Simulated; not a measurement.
# Optical response of a layer of ZrCl (model structure), part 2 of 2

A sheet has no bulk dielectric constant, so the results for ZrCl (model structure) are given per area. The cell was made here by substitution or stacking, whether or not such a phase is known.

DFT, PBE, plane-wave PAW, default files, scalar-relativistic, independent-particle optical response without local fields.

So far: The starting structure; Relaxation.

## (3) Ground state and bands

First the ground state: is it a metal or has it a gap?

This step: DFT, PBE, plane-wave PAW, default files, scalar-relativistic, ground state.

The cell differs from the one that the last finished run ended in (c 35.786 → 21.120 Å).

File input.yaml:

```yaml
crystal:
  lattice:
    - [3.3513234838, 5.9e-09, 0.0]
    - [-1.675661747, 2.9023312703, 0.0]
    - [0.0, 0.0, 21.12]
  atoms:
    - { symbol: Zr, position: [0.0, 0.0, 0.5595733213] }
    - { symbol: Zr, position: [0.3333333333, 0.6666666667, 0.4404266787] }
    - { symbol: Cl, position: [0.0, 0.0, 0.3552220113] }
    - { symbol: Cl, position: [0.3333333333, 0.6666666667, 0.6447779887] }
kpoints:
  mp_grid: { grid: [9, 9, 1] }
  band_path:
    path:
      - [0.0, 0.0, 0.0]
      - [0.5, 0.0, 0.0]
      - [0.33333333, 0.33333333, 0.0]
      - [0.0, 0.0, 0.0]
    npoints: 20
scf:
  occupations: { method: fermi_dirac, width: 0.05 }
  n_extra_bands: 8
hamiltonian:
  xc: pbe
  pseudopotentials: { kind: paw }
output:
  forces: true
  stress: true
  populations: true
  write_bands: true
  write_density: true
  write_potential: true
  elf: true
  volumetric_format: npy
```

Started as:

```bash
> dft run input.yaml --threads 4 --pin off --max-ram 8192MiB --backend cpu --events-out ev --progress --plain --runs-dir out
```

Numbers of over 12 decimals in the logs are rounded to 6 here.

What it wrote:

```text
[...]
Crystal: 4 atoms, lattice volume = 205.427 Å³
Basis set: ecut = 420 eV, 4043 PW (Γ), exchange–correlation on 48×48×288 points (8 copies of the dense FFT grid, shifted against one another)
Bands: 27, of which v1, the nominal top of the filled ones, is band 19 counted from 1 (18 counted from 0)
Symmetry: 12 space group operations
[...]
k-points: 12 of 81
[...]
SCF iter   1: F=—  HF=-10531.663508 eV  |F-HF|=—  |Δ(HF+E_count)|=         —  Δρ=2.51e-3  dr2=3.13e-2  ethr=1.77e-3  ⟨swp⟩=6.8  Hψ=1635  notcnv=0  defer=3
[...]
SCF iter   7: F=-10531.666009 eV  HF=-10531.666009 eV  |F-HF|=1.96e-7  |Δ(HF+E_count)|=   6.92e-7  Δρ=4.39e-6  dr2=2.10e-8  ethr=2.63e-10  ⟨swp⟩=17.0  Hψ=2601  notcnv=0
SCF 1 converged in 7 iterations: F = -10531.666009 eV  dr2 = 2.10e-8
[...]
NSCF: frozen V_eff on 61 k-points
WARN: The input density's exchange-correlation potential varies sharply where the density is thin. Do not read a vacuum level from v_tot or v_xc, or from such a field of the output density. On a cell that repeats whose density bears no net charge and no dipole along the vacuum's axis use v_es (v_loc + v_h of the components); under efield.dipole_correction with no amplitude use v_es + v_field, which holds any external [...]
SCF converged after 7 iterations
Free energy (F): -10531.666009 eV
[...]
Internal energy: -10531.642720 eV  (E = F + TS)
E sigma→0 (E₀):  -10531.654365 eV
Entropy (-TS):   -0.023289 eV (-5.822 meV/atom)
Fermi energy:    1.871866 eV
[...]
--- Forces (eV/Å), atoms counted from 1 ---
  atom   1  Zr    -0.00000000     0.00000000    -0.01329809
  atom   2  Zr     0.00000000    -0.00000000     0.01329809
  atom   3  Cl     0.00000000    -0.00000000     0.00001189
  atom   4  Cl    -0.00000000     0.00000000    -0.00001189
  max |Σ_I F_I| component: 1.73e-18 eV/Å
--- Stress (GPa, compression-positive) ---
       -0.002960       0.000000      -0.000000
        0.000000      -0.002960       0.000000
       -0.000000       0.000000      -0.026147
  P = ⅓ Tr σ = -0.0107 GPa (-0.107 kbar)
--- Band table (eV; the first three rows and the last of 12) ---
  k-point 0: bands = [... 15 lower, -1.8271, -0.4948, 0.3769, 2.5450, 2.6737, 2.6737, 2.9359, 2.9359, ... 4 higher]
  k-point 1: bands = [... 15 lower, -1.9065, -0.3398, 0.5242, 2.2713, 2.3490, 2.7650, 3.0793, 3.1943, ... 4 higher]
  k-point 2: bands = [... 15 lower, -2.1089, -0.1770, 0.7857, 1.7262, 1.8815, 3.0876, 3.5411, 3.8775, ... 4 higher]
  k-point 11: bands = [... 15 lower, -3.2537, 0.5594, 1.1969, 1.1969, 2.7996, 2.9175, 5.1931, 5.2733, ... 4 higher]
--- Löwdin populations: 4 sites ---
  site symbol       q [e]
     0     Zr     11.6665
     1     Zr     11.6665
     2     Cl      7.2061
     3     Cl      7.2061
  spilling = 0.006705 (of n_electrons = 38.000000)
```

The job ended after 1.9 s (4 threads of AMD EPYC 9R14 (Zen 4), shared host; peak memory 0.6 GiB).

Numbers from this step:

* free energy: -10531.6660 eV
* Fermi energy: 1.872 eV
* electrons: 38
* symmetry operations: 12
* gap on the path: 0 eV

There are states at the Fermi level within the smearing, so the occupations stay smeared and the carriers get a Drude term. The cell is left with forces up to 0.01 eV/Å after its relaxation.

The electronic bands at the labelled points (eV, zero at the Fermi level; # counts the bands kept):

```
point     #6     #7     #8     #9   #10   #11   #12   #13
    Γ  -3.70  -2.37  -1.50   0.67  0.80  0.80  1.06  1.06
    M  -4.32  -1.64  -1.32  -1.13  0.77  1.63  3.57  3.71
    K  -5.13  -1.31  -0.68  -0.68  0.93  1.05  3.32  3.40
    Γ  -3.70  -2.37  -1.50   0.67  0.80  0.80  1.06  1.06
```

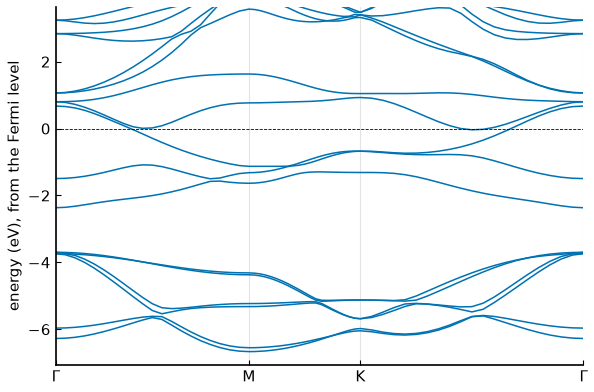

Electronic bands along the path.

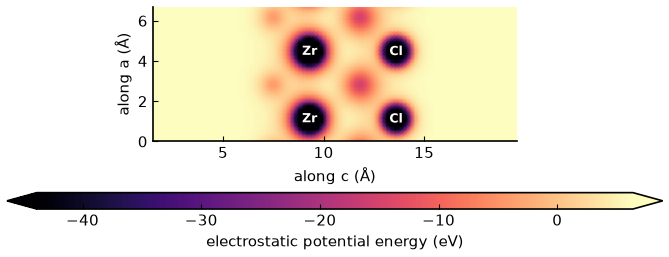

Electrostatic potential energy in the ca plane at fractional y = 0.667, with atoms of Zr and Cl within 0.2 Å of it. With pseudopotentials it is smooth inside the atoms' cores, unlike the true potential. The far vacuum is left out of the map.

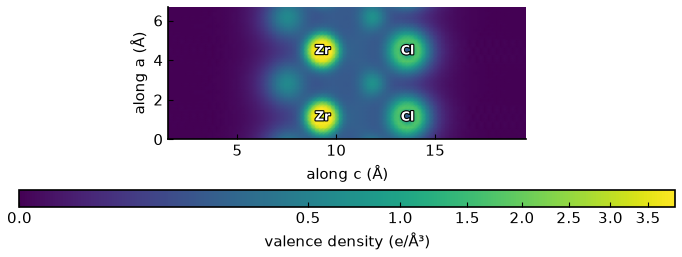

Valence density in the ca plane at fractional y = 0.667, with atoms of Zr and Cl within 0.2 Å of it. It is the smooth field of the valence electrons, not physical close to the nuclei. The colour scale is stretched toward low values. The far vacuum is left out of the map.

## (4) Spectrum

With the density converged, the vertical transitions are summed over the zone.

This step: DFT, PBE, plane-wave PAW, default files, scalar-relativistic, independent-particle optical response without local fields.

input.yaml, the sections that differ from step 3:

```yaml
kpoints:
  mp_grid: { grid: [12, 12, 1] }
scf:
  occupations: { method: fermi_dirac, width: 0.05 }
output:
  optics:
    e_range: [0, 10]
    de: 0.05
    sigma: 0.1
    drude_damping: 0.03
    nscf_kmesh: { grid: [21, 21, 1] }
    bands: { spectra_wanted_up_to: 10 }
# crystal, hamiltonian: as in step 3
```

What it wrote:

```text
[...]
Crystal: 4 atoms, lattice volume = 205.427 Å³
Basis set: ecut = 420 eV, 4043 PW (Γ)
Bands: 23, of which v1, the nominal top of the filled ones, is band 19 counted from 1 (18 counted from 0)
Symmetry: 12 space group operations
[...]
k-points: 19 of 144
[...]
SCF iter   1: F=—  HF=-10531.663562 eV  |F-HF|=—  |Δ(HF+E_count)|=         —  Δρ=2.47e-3  dr2=3.15e-2  ethr=1.77e-3  ⟨swp⟩=6.1  Hψ=2181  notcnv=0
[...]
SCF iter  10: F=-10531.666442 eV  HF=-10531.666442 eV  |F-HF|=1.46e-11  |Δ(HF+E_count)|=  4.18e-11  Δρ=5.87e-8  dr2=9.36e-12  ethr=1.00e-12  ⟨swp⟩=2.6  Hψ=1653  notcnv=0
SCF 1 converged in 10 iterations: F = -10531.666442 eV  dr2 = 9.36e-12
[...]
WARN: output.optics: on 1 of the rows wanted, those up to 10.000 eV, the energy-loss function is not bounded in the bands left out, and is left empty along some axis. In full: what the bands over the 56 summed would add to eps1, eps2 and the energy-loss function is held between a lower and an upper bound (8 Lanczos steps). eps1, eps2 and their loss function (loss_summed_bands) are given on every row as the summed ban [...]
SCF converged after 10 iterations
Free energy (F): -10531.666442 eV
[...]
Internal energy: -10531.645356 eV  (E = F + TS)
E sigma→0 (E₀):  -10531.655899 eV
Entropy (-TS):   -0.021087 eV (-5.272 meV/atom)
Fermi energy:    1.901837 eV
[...]
--- Band table (eV; the first three rows and the last of 19) ---
  k-point 0: bands = [... 15 lower, -1.8262, -0.4953, 0.3767, 2.5440, 2.6736, 2.6736, 2.9366, 2.9366]
  k-point 1: bands = [... 15 lower, -1.8715, -0.3911, 0.4616, 2.3868, 2.4753, 2.7202, 3.0164, 3.0863]
  k-point 2: bands = [... 15 lower, -1.9967, -0.2543, 0.6762, 2.0044, 2.0667, 2.9036, 3.2630, 3.4891]
  k-point 18: bands = [... 15 lower, -3.2530, 0.5590, 1.1956, 1.1956, 2.8008, 2.9176, 5.1928, 5.2731]
```

The job ended after 29 s (4 threads; peak memory 1.5 GiB; 1.9 min of CPU time).

Read-outs, printed or worked out from the files:

```
strongest absorbance peak                           : 7.969 eV
peak absorbance                                     : 17.34 %
bands summed                                        : 56
spectra valid up to                                 : 15.50 eV
program's estimate of the k-sum error in Im epsilon : 0.41 %
electrons in the f-sum                              : 29.49
```

The absorbance of the free sheet, E ∥ x or y has structure finer than the step of the table below, so its rows give means over 0.5 eV, whole bins alone (the curve runs from 0.3 to 10 eV). Peaks (eV: height): 1.10: 12.6, 1.85: 16.9, 4.20: 16.9, 5.60: 13.5, 7.50: 16.1, 7.95: 17.3, 8.70: 16.5.

Table of absorbance of the free sheet, E ∥ x or y by photon energy; means over each step:

```
photon energy (eV)  absorbance of the free sheet, E ∥ x or y (%)
               1.0                                          9.52
               1.5                                          10.3
               2.0                                          12.3
               2.5                                          6.32
               3.0                                          6.29
               3.5                                          5.20
               4.0                                          12.9
               4.5                                          12.8
               5.0                                          11.1
               5.5                                          12.4
               6.0                                          5.51
               6.5                                          5.19
               7.0                                          9.63
               7.5                                          14.8
               8.0                                          15.2
               8.5                                          14.4
               9.0                                          14.1
               9.5                                          10.3
```

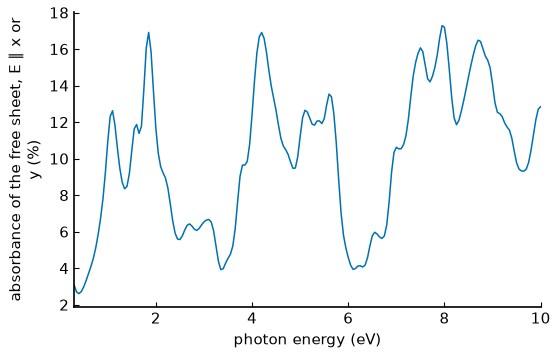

Absorbance of the free sheet, E ∥ x or y, plotted against photon energy.

The Im polarisability per area, E ∥ x or y has structure finer than the step of the table below, so its rows give means over 0.5 eV, whole bins alone (the curve runs from 0.3 to 10 eV). Peaks (eV: height): 1.05: 21.1, 1.85: 17.5, 4.20: 7.69, 7.95: 4.17.

Im polarisability per area, E ∥ x or y against photon energy; means over each step:

```
photon energy (eV)  Im polarisability per area, E ∥ x or y (Å)
               1.0                                        16.5
               1.5                                        12.1
               2.0                                        11.5
               2.5                                        4.28
               3.0                                        3.53
               3.5                                        2.46
               4.0                                        5.86
               4.5                                        5.21
               5.0                                        3.93
               5.5                                        4.06
               6.0                                        1.56
               6.5                                        1.32
               7.0                                        2.40
               7.5                                        3.67
               8.0                                        3.56
               8.5                                        3.13
               9.0                                        2.89
               9.5                                        1.91
```

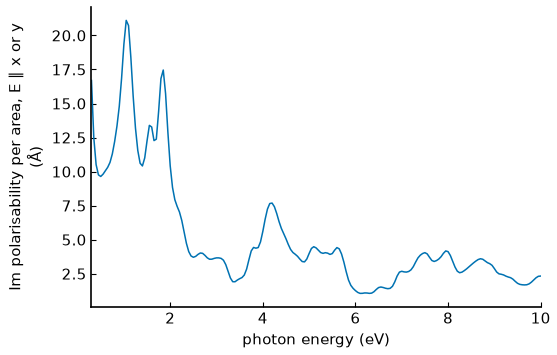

Im polarisability per area, E ∥ x or y against photon energy.

Re polarisability per area, E ∥ x or y against photon energy:

```
photon energy (eV)  Re polarisability per area, E ∥ x or y (Å)
               0.5                                       -4.80
               1.0                                        9.06
               1.5                                        4.21
               2.0                                       -6.17
               2.5                                       -1.63
               3.0                                      0.0867
               3.5                                        2.06
               4.0                                        3.82
               4.5                                       -1.19
               5.0                                       0.537
               5.5                                      -0.562
               6.0                                       -1.30
               6.5                                       0.749
               7.0                                        1.49
               7.5                                       0.779
               8.0                                      -0.435
               8.5                                      0.0965
               9.0                                       -1.37
               9.5                                       -1.03
              10.0                                      -0.542
```

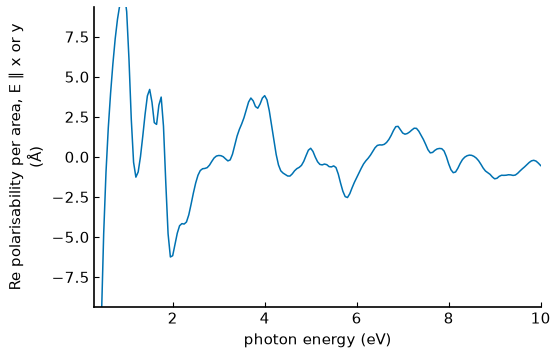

Re polarisability per area, E ∥ x or y, plotted against photon energy. Below 1 eV the curve runs off the scale.

## (5) Summary of results

```
gap on the path           : 0 eV
strongest absorbance peak : 7.97 eV
peak absorbance           : 17.3 %
```

**Reading.** At this level (PBE, independent particles) the ZrCl sheet is metallic or nearly so and absorbs 8.4 % of green light at normal incidence. In the base run the highest peak of the absorbance, the carriers’ rise at the lowest energies apart, is 17.3 % of normally incident light, at 7.97 eV (E ∥ x, up to 10 eV). The carriers' damping of 0.03 eV is typed, not computed; it shapes the response at the lowest energies. The run has no spin polarisation; magnetic order or correlation, untested here, could change the spectrum. In the base run the cell is 21.1 Å high, and the in-plane polarisability is (ε − 1) times that height over 4π; a run in another cell uses its own height. The Fermi-Dirac width of 0.05 eV acts as an electron temperature of 580 K in the carriers' term.

[Logs are printed without paths, hosts, clocks, repeated set-up lines and the standing remarks that a program may print on its own settings, such as how far it seeks lower states.]

[Hosts, paths, dates, database ids (printed as entryN), source tags and the programs' standing remarks are cut or masked in the printed files.]
